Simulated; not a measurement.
**CdH5NOSi: Born-Oppenheimer dynamics**

What does CdH5NOSi do in its first 50 fs at constant energy, with the temperature set to 700 K?

Program: an electronic-structure code, Gaussian basis. Level of theory: BLYP/def2-SVP with D3(BJ) dispersion. These are calculated values, not measurements.

**1. The geometry**

The geometry comes from an earlier relaxation with PBE0-D4 in a triple-zeta def2 set; it is a stationary point, not always the lowest conformer. Cd takes the def2 core potential; no spin-orbit term is included.

SMILES `[NH2][Cd][O][SiH3]`, 9 atoms, charge 0, spin multiplicity 1.

Atoms are counted from 1 here; the program's logs count them from 0.

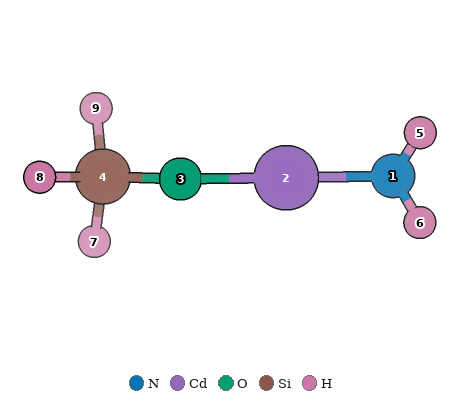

The structure; nitrogen blue, cadmium purple, oxygen teal, silicon brown, hydrogen pink; atoms are numbered from 1 in the order of the file.

**2. The run**

Input file in.yaml:

```yaml
crystal:
  periodic: [false, false, false]
  atoms:
    - {symbol: N, position_ang: [-0.651688, 2.678354, -1.236303]}
    - {symbol: Cd, position_ang: [0.132331, 0.965925, -0.569833]}
    - {symbol: O, position_ang: [0.832609, -0.729088, 0.121369]}
    - {symbol: Si, position_ang: [0.252025, -1.967732, 0.989721]}
    - {symbol: H, position_ang: [-0.132135, 3.480404, -0.897100]}
    - {symbol: H, position_ang: [-0.623829, 2.729340, -2.248684]}
    - {symbol: H, position_ang: [-0.878236, -2.660532, 0.298893]}
    - {symbol: H, position_ang: [1.332643, -2.966149, 1.218805]}
    - {symbol: H, position_ang: [-0.263720, -1.530511, 2.323123]}
basis:
  gaussian: {orbitals: def2-SVP}
hamiltonian: {xc: {name: BLYP}, dispersion: d3bj}
md: {timestep: 1 fs, n_steps: 50, ensemble: nve, temperature: 700, initial_velocities: maxwell_boltzmann, seed: 547}
```

Started as:

```console
dft run in.yaml --threads 4 --pin off --events-out ev --progress --plain --max-ram 10444MiB
```

Output (excerpt; [...] marks lines left out):

```text
Functional definition: BLYP
  name "BLYP"
  cite "Becke, Phys. Rev. A 38, 3098 (1988) doi:10.1103/PhysRevA.38.3098"
  cite "Lee, Yang & Parr, Phys. Rev. B 37, 785 (1988) doi:10.1103/PhysRevB.37.785"
[...]
1109 factors; their error is unknown
[...]
mean field -16053.31857798 eV, -589.9485764105 hartree, gradient 5.9e-5 eV, S^2 0.000000; 0 other end points of the search recorded, 0 dependent functions left out
[...]
reference -16053.31896587 eV, -589.9485906652 hartree; 27, 27 occupied and 75, 75 virtual orbitals, 1109 factors
md step     0: t =     0.00 fs  T =   700.0 K  F+E_penalty+E_count = -16053.68799954 eV  E_kin = 0.633374 eV  conserved = -16053.05462555 eV  (28 SCF iters)
[...]
md step    12: t =    12.00 fs  T =   464.4 K  F+E_penalty+E_count = -16053.46133917 eV  E_kin = 0.420175 eV  conserved = -16053.04116413 eV  (31 SCF iters, 3 dispersion substeps)
[...]
md step    24: t =    24.00 fs  T =   506.7 K  F+E_penalty+E_count = -16053.50980995 eV  E_kin = 0.458442 eV  conserved = -16053.05136837 eV  (30 SCF iters, 3 dispersion substeps)
[...]
md step    36: t =    36.00 fs  T =   385.7 K  F+E_penalty+E_count = -16053.39114116 eV  E_kin = 0.348986 eV  conserved = -16053.04215505 eV  (30 SCF iters, 3 dispersion substeps)
[...]
md step    48: t =    48.00 fs  T =   429.0 K  F+E_penalty+E_count = -16053.43661662 eV  E_kin = 0.388177 eV  conserved = -16053.04843953 eV  (30 SCF iters, 3 dispersion substeps)
[...]
md step    49: t =    49.00 fs  T =   507.6 K  F+E_penalty+E_count = -16053.51260248 eV  E_kin = 0.459242 eV  conserved = -16053.05336037 eV  (30 SCF iters, 3 dispersion substeps)
[...]
md step    50: t =    50.00 fs  T =   487.8 K  F+E_penalty+E_count = -16053.49254537 eV  E_kin = 0.441342 eV  conserved = -16053.05120363 eV  (28 SCF iters, 3 dispersion substeps)
Total energy: -16053.49293825 eV, -589.9549840325 hartree
Atom 0 at    -0.994441     2.614128    -1.046511 Å, force     0.135795    -1.140743    -0.554180 eV/Å
Atom 1 at     0.212631     0.972063    -0.616608 Å, force    -0.496957    -0.412086     0.650022 eV/Å
Atom 2 at     0.868714    -0.875680     0.014810 Å, force     0.424353     1.003707    -0.851011 eV/Å
Atom 3 at     0.141277    -1.903509     1.067355 Å, force    -0.537427     0.612508     1.275656 eV/Å
Atom 4 at    -1.409392     3.010385    -0.210152 Å, force    -0.304889    -0.026806     0.918730 eV/Å
Atom 5 at    -0.387969     3.357389    -1.350755 Å, force     0.705270     0.877276    -0.606406 eV/Å
Atom 6 at    -0.930898    -2.687634     0.432187 Å, force    -0.234249    -0.624119    -0.333767 eV/Å
Atom 7 at     1.163878    -2.764696     1.786012 Å, force    -0.203176     0.060928    -0.206019 eV/Å
Atom 8 at    -0.680623    -1.117576     2.145088 Å, force     0.511280    -0.350664    -0.293026 eV/Å
Dipole moment:     0.101679     0.643380    -0.156887 e Å
```

Wall time 52 s (4 threads of Intel Xeon Platinum 8259CL at 2.50GHz, shared host).

**3. The trajectory**

Every 4 steps, with energies from the start:

```
time (fs)  T (K)  potential (meV)  conserved (meV)  Si4–H9 (Å)
      0.0    700              0.0             0.00       1.495
      4.0    515            170.5             3.48       1.622
      8.0    471            215.2             7.97       1.572
     12.0    464            226.7            13.46       1.431
     16.0    574            123.4             9.76       1.485
     20.0    537            153.7             6.02       1.612
     24.0    507            178.2             3.26       1.561
     28.0    373            304.8             8.58       1.419
     32.0    464            222.8             9.42       1.489
     36.0    386            296.9            12.47       1.621
     40.0    463            218.5             4.01       1.574
     44.0    374            299.7             4.37       1.435
     48.0    429            251.4             6.19       1.489
```

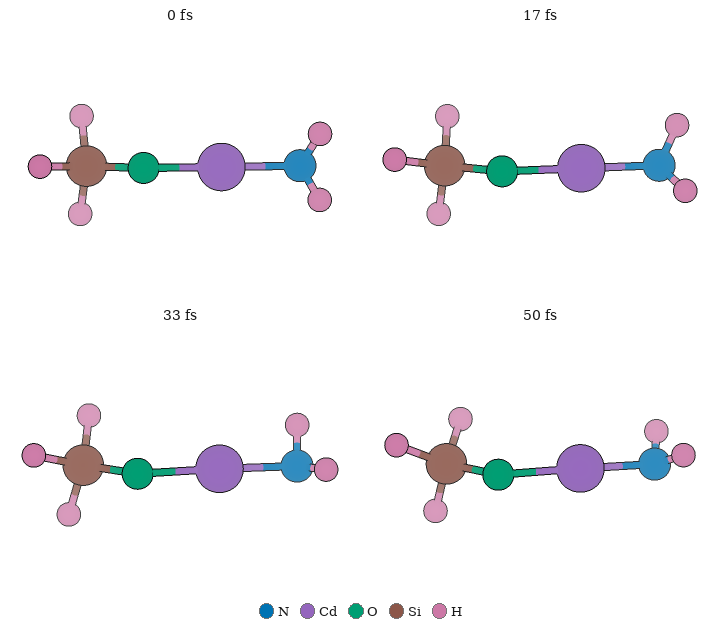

Four frames; sticks are those of the first frame.

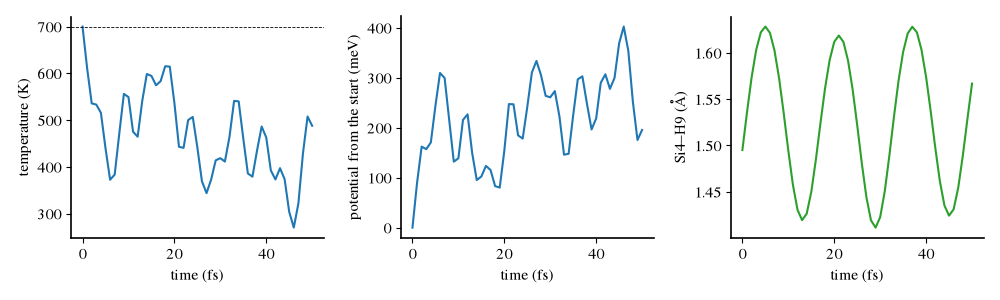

Temperature (the set value dashed), potential energy and the bond that swings most.

Positions (Å) and forces (eV/Å) at 50.0 fs:

```xyz
9

N    -0.994    2.614   -1.047    0.136   -1.141   -0.554
Cd    0.213    0.972   -0.617   -0.497   -0.412    0.650
O     0.869   -0.876    0.015    0.424    1.004   -0.851
Si    0.141   -1.904    1.067   -0.537    0.613    1.276
H    -1.409    3.010   -0.210   -0.305   -0.027    0.919
H    -0.388    3.357   -1.351    0.705    0.877   -0.606
H    -0.931   -2.688    0.432   -0.234   -0.624   -0.334
H     1.164   -2.765    1.786   -0.203    0.061   -0.206
H    -0.681   -1.118    2.145    0.511   -0.351   -0.293
```

**4. What came out**

| quantity | value |
| --- | --- |
| length | 50 steps of 1.0 fs |
| temperature, first and last frame | 700, 488 K |
| temperature, second half | mean 415 K, from 270 to 541 K |
| swing of the potential | 402 meV |
| largest change of the conserved energy | 14.47 meV |
| range of Si4–H9 | 1.411 to 1.628 Å |

In words: From 700 K at the start the temperature swings between 270 and 700 K: with 9 atoms it has no steady value yet; starting near a minimum, about half of the kinetic energy flows into the potential. The conserved energy moves by 14.47 meV, 3.6 % of the potential's swing. Si4–H9 swings most, by 0.22 Å; no bond breaks. A run of 50 fs gives no averages.
